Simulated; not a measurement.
Run report: ZnS, field-gradient calculation

ZnS (P6₃mc, 20 atoms in the cell), computed with DFT, PBE, plane-wave PAW, default files, scalar-relativistic, no spin polarisation.

The structure derives from a Materials Project entry.

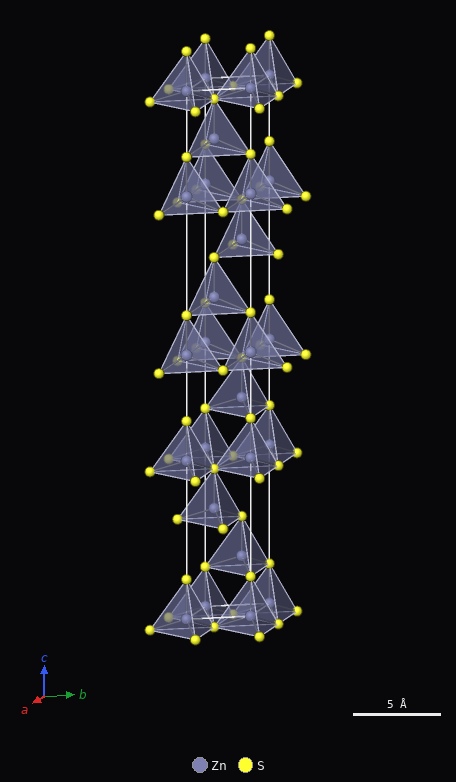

**Figure 1.** The structure (polyhedral view of the cell of the calculation, seen slightly off an axis; polyhedra are completed across the faces of the cell).

**Input file**
```yaml
crystal:
  lattice:
    - [3.8073155943, 0.0, 0.0]
    - [-1.9036577972, 3.2972320249, 0.0]
    - [0.0, 0.0, 31.14240284]
  atoms:
    - { symbol: Zn, position: [0.6666666667, 0.3333333333, 0.20003375] }
    - { symbol: Zn, position: [0.0, 0.0, 0.79997348] }
    - { symbol: Zn, position: [0.6666666667, 0.3333333333, 0.9000316] }
    - { symbol: Zn, position: [0.3333333333, 0.6666666667, 0.70003375] }
    - { symbol: Zn, position: [0.3333333333, 0.6666666667, 0.10004845] }
    - { symbol: Zn, position: [0.6666666667, 0.3333333333, 0.60004845] }
    - { symbol: Zn, position: [0.0, 0.0, 0.00010105] }
    - { symbol: Zn, position: [0.3333333333, 0.6666666667, 0.4000316] }
    - { symbol: Zn, position: [0.0, 0.0, 0.29997348] }
    - { symbol: Zn, position: [0.0, 0.0, 0.50010105] }
    - { symbol: S, position: [0.6666666667, 0.3333333333, 0.27493853] }
    - { symbol: S, position: [0.0, 0.0, 0.07498882] }
    - { symbol: S, position: [0.6666666667, 0.3333333333, 0.67496975] }
    - { symbol: S, position: [0.0, 0.0, 0.87485692] }
    - { symbol: S, position: [0.3333333333, 0.6666666667, 0.77493853] }
    - { symbol: S, position: [0.0, 0.0, 0.57498882] }
    - { symbol: S, position: [0.3333333333, 0.6666666667, 0.17496975] }
    - { symbol: S, position: [0.3333333333, 0.6666666667, 0.47505566] }
    - { symbol: S, position: [0.6666666667, 0.3333333333, 0.97505566] }
    - { symbol: S, position: [0.0, 0.0, 0.37485692] }
kpoints:
  mp_grid: { grid: [8, 8, 1] }
scf:
  occupations: { method: fermi_dirac, width: 0.01 }
hamiltonian:
  xc: pbe
  pseudopotentials: { kind: paw }
output:
  forces: true
  stress: true
  populations: true
  efg:
    quadrupole_moments_barn: { Zn: 0.122, S: -0.0694 }
    contact_densities: true
```

Launch command:
```bash
dft run input.yaml --threads 4 --pin off --max-ram 8192MiB --backend cpu --events-out ev --progress --plain --runs-dir out
```

**The program's output**
```
Engine: dft, aarch64-unknown-linux-gnu
Pseudopotentials: kind: paw
Pseudopotential: Zn, paw, valence charge 12, recommended cutoff 420 eV (normal), Zn.paw
Pseudopotential: S, paw, valence charge 6, recommended cutoff 420 eV (normal), S.paw
Functional definition: PBE
  parameter kappa = 0.804
  parameter beta = 0.06672455060314922
  exchange = pbe_x(kappa = kappa, mu = beta*pi^2/3)
  correlation = pbe_c(beta = beta)
Crystal: 20 atoms, lattice volume = 390.949 Å³
Basis set: ecut = 420 eV, 7629 PW (Γ), exchange–correlation on 54×54×432 points (8 copies of the dense FFT grid, shifted against one another)
Bands: 110, of which v1, the nominal top of the filled ones, is band 90 counted from 1 (89 counted from 0)
Symmetry: 12 space group operations
Space group: P63mc (ITA 186), of the structure as read, at distance tolerance 7.3e-5 Å
k-points: 10 of 64
Non-local potential: Zn, projectors of the file, l = 0: 2, l = 1: 2, l = 2: 3, l = 3: 1
Non-local potential: S, projectors of the file, l = 0: 2, l = 1: 2, l = 2: 2
PAW form: soft (Blöchl's): semilocal exchange-correlation on the pseudo side does not see the compensation charge
PAW one-centre angular grid: Zn, 590 points (default); XC on 64 Gauss nodes
PAW one-centre angular grid: S, 110 points (default); XC on 64 Gauss nodes
Initial density: superposition of atomic densities (neutral atoms: chi_scale 0, normalization atom), corrected by the library's trained network
Initial wavefunctions: pseudopotential atomic-orbital guess
Functional: x = pbe(κ = 0.804, μ = 0.2195149727645171), c = pbe(β = 0.06672455060314922)
SCF iter   1: F=—  HF=-42227.242755 eV  |F-HF|=—  |Δ(HF+E_count)|=         —  Δρ=6.74e-4  dr2=3.50e-3  ethr=1.77e-3  ⟨swp⟩=6.4  Hψ=4386  notcnv=0  defer=41
preconditioner: auto → Resta (q_TF=auto, 2.397 Å⁻¹)  ε∞=6.6  [insulator: Δε(μ)=2.154 eV  Ē_g=10.676 eV  σ=0.010 eV  W_gap=1.00  n_scr=112 (ndim 8)  ℏωp=25.2 eV  f_vac=0.027  D(μ)=0.00/eV (n_scr^D=0)  ε∞_Penn≈6.6]
SCF iter   2: F=—  HF=-42227.244711 eV  |F-HF|=—  |Δ(HF+E_count)|=   1.96e-3  Δρ=4.81e-4  dr2=1.07e-3  ethr=1.95e-6  ⟨swp⟩=3.0  Hψ=2523  notcnv=0  defer=135
SCF iter   3: F=—  HF=-42227.245094 eV  |F-HF|=—  |Δ(HF+E_count)|=   3.83e-4  Δρ=3.49e-4  dr2=2.80e-4  ethr=5.94e-7  ⟨swp⟩=2.0  Hψ=1840  notcnv=0  defer=135
SCF iter   4: F=—  HF=-42227.244919 eV  |F-HF|=—  |Δ(HF+E_count)|=   1.75e-4  Δρ=7.06e-5  dr2=2.18e-5  ethr=1.56e-7  ⟨swp⟩=2.0  Hψ=1764  notcnv=0  defer=135
SCF iter   5: F=—  HF=-42227.244786 eV  |F-HF|=—  |Δ(HF+E_count)|=   1.34e-4  Δρ=2.78e-5  dr2=6.60e-6  ethr=1.21e-8  ⟨swp⟩=2.1  Hψ=1354  notcnv=0  defer=135
SCF iter   6: F=—  HF=-42227.244788 eV  |F-HF|=—  |Δ(HF+E_count)|=   1.72e-6  Δρ=8.30e-6  dr2=3.83e-7  ethr=3.67e-9  ⟨swp⟩=2.0  Hψ=1854  notcnv=0  defer=135
SCF iter   7: F=—  HF=-42227.244788 eV  |F-HF|=—  |Δ(HF+E_count)|=   3.72e-7  Δρ=6.26e-6  dr2=9.22e-8  ethr=5.56e-11  ⟨swp⟩=13.3  Hψ=6125  notcnv=0
SCF iter   8: F=-42227.244788 eV  HF=-42227.244788 eV  |F-HF|=8.38e-9  |Δ(HF+E_count)|=   3.75e-8  Δρ=1.88e-6  dr2=1.28e-8  ethr=5.12e-11  ⟨swp⟩=4.3  Hψ=3845  notcnv=0
SCF 1 converged in 8 iterations: F = -42227.244788 eV  dr2 = 1.28e-8
  greatest PAW one-centre occupation: 0.983 electrons in one spin orbital (limit 2), on the Zn atom at site 9 (counted from 0), in its partial waves of l = 2
```

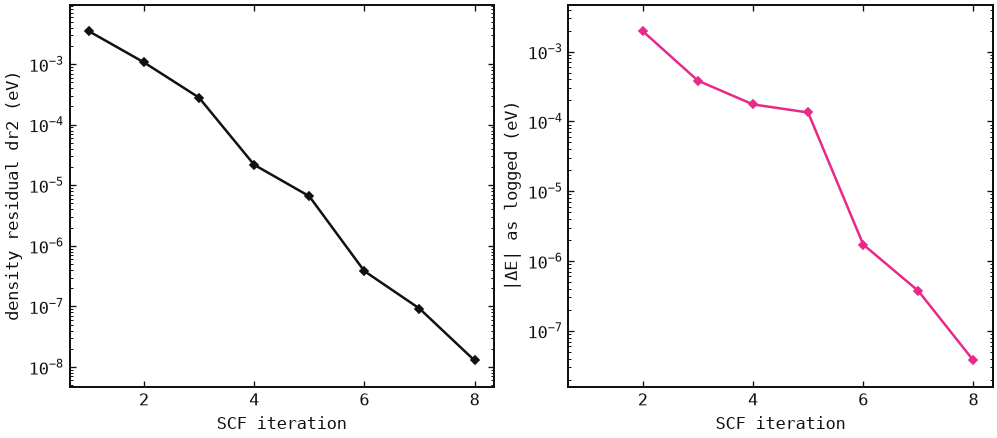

**Figure 2.** Convergence of the self-consistent field: density residual dr2 and size of the energy change against the SCF iteration. The residual falls at every step.

```
SCF converged after 8 iterations
Free energy (F): -42227.244788 eV
Harris-Foulkes:  -42227.244788 eV  (|F-HF|=8.38e-9)
Internal energy: -42227.244788 eV  (E = F + TS)
E sigma→0 (E₀):  -42227.244788 eV
Fermi energy:    6.995866 eV
--- Per-component energies (eV) ---
  E_band       = 66.934978
  E_kinetic    = 2386.152734
  E_local      = -20355.462305  (includes V_loc(G=0)·N_el)
  E_nonlocal   = 6426.513888
  E_hartree    = 8514.245263
  E_xc         = -2345.667494
  E_vxc        = -1397.752755  (∫ρ·V_xc dr)
  E_paw        = -24284.004327  (= ΣΔE_a)
  E_vpaw       = -4021.007762  (= ΣTr[D̂ρ^β])
  E_aug_tail   = -0.003654  (compensation charges beyond the density's cutoff)
  E_ewald      = -12569.018893
  E_smearing   = -0.000000  (= −TS)
  E_closure    = 0.000000  (closes the sum)
  Σ components = -42227.244788   (vs F -42227.244788, Δ=0.00e0)
--- Forces (eV/Å), atoms counted from 1 ---
  atom   1  Zn     0.00000000     0.00000000    -0.00536774
  atom   2  Zn    -0.00000000    -0.00000000    -0.00529636
  atom   3  Zn    -0.00000000    -0.00000000    -0.00255926
  atom   4  Zn    -0.00000000    -0.00000000    -0.00536774
  atom   5  Zn     0.00000000     0.00000000    -0.00181554
  atom   6  Zn    -0.00000000    -0.00000000    -0.00181554
  atom   7  Zn     0.00000000     0.00000000     0.00290949
  atom   8  Zn     0.00000000     0.00000000    -0.00255926
  atom   9  Zn     0.00000000     0.00000000    -0.00529636
  atom  10  Zn    -0.00000000    -0.00000000     0.00290949
  atom  11  S     -0.00000000    -0.00000000     0.00143688
  atom  12  S     -0.00000000    -0.00000000     0.00515861
  atom  13  S      0.00000000     0.00000000     0.00173213
  atom  14  S      0.00000000     0.00000000     0.00263880
  atom  15  S      0.00000000     0.00000000     0.00143688
  atom  16  S      0.00000000     0.00000000     0.00515861
  atom  17  S     -0.00000000    -0.00000000     0.00173213
  atom  18  S      0.00000000     0.00000000     0.00116611
  atom  19  S     -0.00000000    -0.00000000     0.00116611
  atom  20  S     -0.00000000    -0.00000000     0.00263880
  max |Σ_I F_I| component: 6.26e-6 eV/Å
--- Stress (GPa, compression-positive) ---
        2.340537       0.000000       0.000000
       -0.000000       2.340537       0.000000
        0.000000       0.000000       2.284205
  P = ⅓ Tr σ = 2.3218 GPa (23.218 kbar)
--- PAW observables at the nuclei: V_zz in 10²¹ V/m², potentials from the cell's mean, atoms counted from 1 ---
  atom   1  Zn V_zz =    +0.001635   η = 0.0000   by run symmetry: allowed   C_q = +0.0048 MHz
            electrostatic potential = -3941.694345 V   contact ρ = 166604.081825 e/Å³
  atom   2  Zn V_zz =    +0.014896   η = 0.0000   by run symmetry: allowed   C_q = +0.0439 MHz
            electrostatic potential = -3941.690109 V   contact ρ = 166604.073388 e/Å³
  atom   3  Zn V_zz =    -0.088673   η = 0.0000   by run symmetry: allowed   C_q = -0.2616 MHz
            electrostatic potential = -3941.691351 V   contact ρ = 166603.982254 e/Å³
  atom   4  Zn V_zz =    +0.001635   η = 0.0000   by run symmetry: allowed   C_q = +0.0048 MHz
            electrostatic potential = -3941.694345 V   contact ρ = 166604.081825 e/Å³
  atom   5  Zn V_zz =    +0.012196   η = 0.0000   by run symmetry: allowed   C_q = +0.0360 MHz
            electrostatic potential = -3941.696619 V   contact ρ = 166604.079587 e/Å³
  atom   6  Zn V_zz =    +0.012196   η = 0.0000   by run symmetry: allowed   C_q = +0.0360 MHz
            electrostatic potential = -3941.696619 V   contact ρ = 166604.079587 e/Å³
  atom   7  Zn V_zz =    +0.051500   η = 0.0000   by run symmetry: allowed   C_q = +0.1519 MHz
            electrostatic potential = -3941.705361 V   contact ρ = 166603.920282 e/Å³
  atom   8  Zn V_zz =    -0.088673   η = 0.0000   by run symmetry: allowed   C_q = -0.2616 MHz
            electrostatic potential = -3941.691351 V   contact ρ = 166603.982254 e/Å³
  atom   9  Zn V_zz =    +0.014896   η = 0.0000   by run symmetry: allowed   C_q = +0.0439 MHz
            electrostatic potential = -3941.690109 V   contact ρ = 166604.073388 e/Å³
  atom  10  Zn V_zz =    +0.051500   η = 0.0000   by run symmetry: allowed   C_q = +0.1519 MHz
            electrostatic potential = -3941.705361 V   contact ρ = 166603.920282 e/Å³
  atom  11  S  V_zz =    +0.047256   η = 0.0000   by run symmetry: allowed   C_q = -0.0793 MHz
            electrostatic potential = -1633.148897 V   contact ρ = 19764.969679 e/Å³
  atom  12  S  V_zz =    +0.061685   η = 0.0000   by run symmetry: allowed   C_q = -0.1035 MHz
            electrostatic potential = -1633.153635 V   contact ρ = 19764.967994 e/Å³
  atom  13  S  V_zz =    +0.056155   η = 0.0000   by run symmetry: allowed   C_q = -0.0942 MHz
            electrostatic potential = -1633.152410 V   contact ρ = 19764.974375 e/Å³
  atom  14  S  V_zz =    +0.125757   η = 0.0000   by run symmetry: allowed   C_q = -0.2110 MHz
            electrostatic potential = -1633.149093 V   contact ρ = 19764.954294 e/Å³
  atom  15  S  V_zz =    +0.047256   η = 0.0000   by run symmetry: allowed   C_q = -0.0793 MHz
            electrostatic potential = -1633.148897 V   contact ρ = 19764.969679 e/Å³
  atom  16  S  V_zz =    +0.061685   η = 0.0000   by run symmetry: allowed   C_q = -0.1035 MHz
            electrostatic potential = -1633.153635 V   contact ρ = 19764.967994 e/Å³
  atom  17  S  V_zz =    +0.056155   η = 0.0000   by run symmetry: allowed   C_q = -0.0942 MHz
            electrostatic potential = -1633.152410 V   contact ρ = 19764.974375 e/Å³
  atom  18  S  V_zz =    +0.210158   η = 0.0000   by run symmetry: allowed   C_q = -0.3527 MHz
            electrostatic potential = -1633.167798 V   contact ρ = 19764.966421 e/Å³
  atom  19  S  V_zz =    +0.210158   η = 0.0000   by run symmetry: allowed   C_q = -0.3527 MHz
            electrostatic potential = -1633.167798 V   contact ρ = 19764.966421 e/Å³
  atom  20  S  V_zz =    +0.125757   η = 0.0000   by run symmetry: allowed   C_q = -0.2110 MHz
            electrostatic potential = -1633.149093 V   contact ρ = 19764.954294 e/Å³
--- Band table (eV; the first three rows and the last of 10) ---
  k-point 0: bands = ["-7.3027", "-7.2286", "-7.2230", "-7.0153", "-7.0118", "-6.7273", "-6.7230", "-6.4684", "-6.4619", "-6.3580", "-0.4705", "-0.4660", "-0.4609", "-0.4609", "-0.4604", "-0.4547", "-0.4544", "-0.4544", "-0.4456", "-0.4406", "-0.4406", "-0.4214", "-0.4214", "-0.4092", "-0.4092", "-0.3845", "-0.3845", "-0.3772", "-0.3772", "-0.3699", "-0.3633", "-0.3601", "-0.3601", "-0.3531", "-0.3531", "-0.3481", "-0.3481", "-0.1301", "-0.1250", "0.0345", "0.0345", "0.0346", "0.0346", "0.0436", "0.0436", "0.0445", "0.0445", "0.0489", "0.0489", "0.0512", "0.0512", "0.0607", "0.0607", "0.0665", "0.0665", "0.0813", "0.0813", "0.0840", "0.0840", "0.2494", "0.5488", "1.2516", "1.2574", "2.3880", "2.3960", "3.7317", "3.7423", "5.0282", "5.0282", "5.0903", "5.0999", "5.0999", "5.1055", "5.1055", "5.1078", "5.3034", "5.3034", "5.3072", "5.3072", "5.5721", "5.5721", "5.5777", "5.5777", "5.8109", "5.8109", "5.8173", "5.8173", "5.8898", "5.9119", "5.9119", "8.0724", "8.6667", "8.7204", "9.1802", "9.2013", "9.2971", "9.3141", "9.3650", "9.4027", "9.4509", "12.1555", "12.2178", "12.2486", "12.2486", "12.2961", "12.3503", "12.3503", "12.3868", "12.4192", "12.4455"]
  k-point 1: bands = ["-7.1965", "-7.1255", "-7.1199", "-6.9212", "-6.9177", "-6.6472", "-6.6429", "-6.4030", "-6.3965", "-6.2994", "-0.4841", "-0.4817", "-0.4645", "-0.4626", "-0.4587", "-0.4431", "-0.4398", "-0.4325", "-0.4240", "-0.4195", "-0.4187", "-0.4012", "-0.3999", "-0.3973", "-0.3872", "-0.3850", "-0.3806", "-0.3570", "-0.3563", "-0.3495", "-0.3490", "-0.3477", "-0.3319", "-0.3295", "-0.3225", "-0.3215", "-0.3164", "-0.1335", "-0.1286", "0.0160", "0.0212", "0.0246", "0.0247", "0.0297", "0.0299", "0.0347", "0.0430", "0.0459", "0.0503", "0.0505", "0.0600", "0.0636", "0.0669", "0.0736", "0.0749", "0.0862", "0.0890", "0.0976", "0.1100", "0.2860", "0.7077", "1.3412", "1.3457", "2.4083", "2.4158", "3.5880", "3.6007", "4.2722", "4.3659", "4.3785", "4.5518", "4.5631", "4.6696", "4.6889", "4.7802", "4.8628", "4.8671", "4.9895", "5.0753", "5.0947", "5.0958", "5.1070", "5.3994", "5.4028", "5.4365", "5.4887", "5.6689", "5.6745", "5.7636", "5.7822", "8.8557", "9.2532", "9.3037", "9.8582", "9.8699", "9.9327", "9.9616", "10.0277", "10.0403", "10.1295", "11.5120", "11.5296", "11.7807", "11.8892", "12.0537", "12.2167", "12.2796", "12.3624", "12.4498", "12.5108"]
  k-point 2: bands = ["-6.9115", "-6.8503", "-6.8449", "-6.6752", "-6.6719", "-6.4457", "-6.4412", "-6.2463", "-6.2399", "-6.1627", "-0.5086", "-0.5025", "-0.4733", "-0.4582", "-0.4274", "-0.4032", "-0.3932", "-0.3908", "-0.3867", "-0.3833", "-0.3736", "-0.3705", "-0.3678", "-0.3515", "-0.3477", "-0.3412", "-0.3351", "-0.3298", "-0.3282", "-0.2910", "-0.2904", "-0.2830", "-0.2609", "-0.2529", "-0.2459", "-0.2372", "-0.2359", "-0.1096", "-0.1069", "-0.0088", "0.0024", "0.0129", "0.0196", "0.0267", "0.0325", "0.0373", "0.0442", "0.0528", "0.0534", "0.0550", "0.0722", "0.0771", "0.0813", "0.0882", "0.0961", "0.0977", "0.1016", "0.1589", "0.1771", "0.3348", "1.0654", "1.5020", "1.5068", "2.1738", "2.1966", "2.7215", "2.7676", "3.1020", "3.1806", "3.2595", "3.3539", "3.4097", "3.5852", "3.8611", "3.9112", "4.2712", "4.3688", "4.3744", "4.4925", "4.5808", "4.6427", "4.6459", "5.0064", "5.0082", "5.0709", "5.1712", "5.3281", "5.3330", "5.4284", "5.4634", "9.4747", "9.6998", "9.8971", "10.0431", "10.1652", "10.2891", "10.3508", "10.4769", "10.4847", "10.6041", "10.8300", "10.8484", "11.3296", "11.5007", "12.0639", "12.1195", "12.4253", "12.5519", "12.6686", "12.8740"]
  k-point 9: bands = ["-6.2025", "-6.1912", "-6.1870", "-6.1546", "-6.1536", "-6.1121", "-6.1094", "-6.0777", "-6.0733", "-6.0620", "-0.3923", "-0.3829", "-0.3707", "-0.3547", "-0.3478", "-0.3443", "-0.3408", "-0.3387", "-0.2897", "-0.2896", "-0.2879", "-0.2713", "-0.2539", "-0.2535", "-0.2362", "-0.2315", "-0.2147", "-0.1931", "-0.1836", "-0.1696", "-0.0780", "-0.0772", "-0.0615", "-0.0552", "-0.0450", "-0.0309", "-0.0145", "-0.0139", "-0.0062", "-0.0011", "0.0307", "0.0329", "0.0470", "0.0505", "0.0535", "0.0540", "0.0604", "0.0681", "0.0702", "0.0821", "0.2517", "0.2648", "0.2810", "0.2931", "0.3006", "0.3149", "0.3500", "0.3696", "0.3822", "0.3899", "1.0118", "1.0614", "1.1617", "1.2061", "1.2761", "1.2875", "1.3003", "1.3662", "1.4297", "1.4989", "2.5889", "2.6694", "2.8259", "2.8880", "2.9270", "3.0515", "3.1054", "3.2162", "3.4336", "3.5914", "3.6190", "3.8464", "3.8885", "4.0332", "4.1286", "4.2889", "4.3936", "4.4515", "4.4748", "4.5569", "10.1028", "10.2281", "10.4718", "10.6071", "10.6623", "10.7322", "10.7629", "10.7736", "11.2834", "11.4351", "11.6659", "11.7293", "11.8763", "11.9005", "12.0362", "12.1092", "12.1262", "12.2876", "12.5351", "12.5939"]
--- Löwdin populations: 20 sites ---
  site symbol       q [e]
     0     Zn     10.7192
     1     Zn     10.7188
     2     Zn     10.7189
     3     Zn     10.7192
     4     Zn     10.7191
     5     Zn     10.7191
     6     Zn     10.7170
     7     Zn     10.7189
     8     Zn     10.7188
     9     Zn     10.7170
    10      S      7.0835
    11      S      7.0830
    12      S      7.0837
    13      S      7.0855
    14      S      7.0835
    15      S      7.0830
    16      S      7.0837
    17      S      7.0858
    18      S      7.0858
    19      S      7.0855
  spilling = 0.010947 (of n_electrons = 180.000000)
```

**Summary**

```tsv
quantity	value
outcome	converged
space group (tolerance 0.01 Å)	P6₃mc (186)
electrons treated	180
free energy	−42227.2448 eV
Fermi energy	6.996 eV
gap on the k-point mesh	2.16 eV
pressure	2.32 GPa
field gradient V_zz (10²¹ V/m²)	Zn 0.0016, Zn 0.0149, Zn −0.0887, Zn 0.0016, Zn 0.0122, Zn 0.0122, Zn 0.0515, Zn −0.0887 (the first 8 of 20 sites)
largest force (length of the vector)	0.005 eV/Å
hardware	4 threads of Arm Neoverse N1, 54 GiB of memory available, shared host
wall time	37 s (CPU time 2.4 min)
peak memory	1.2 GiB
```
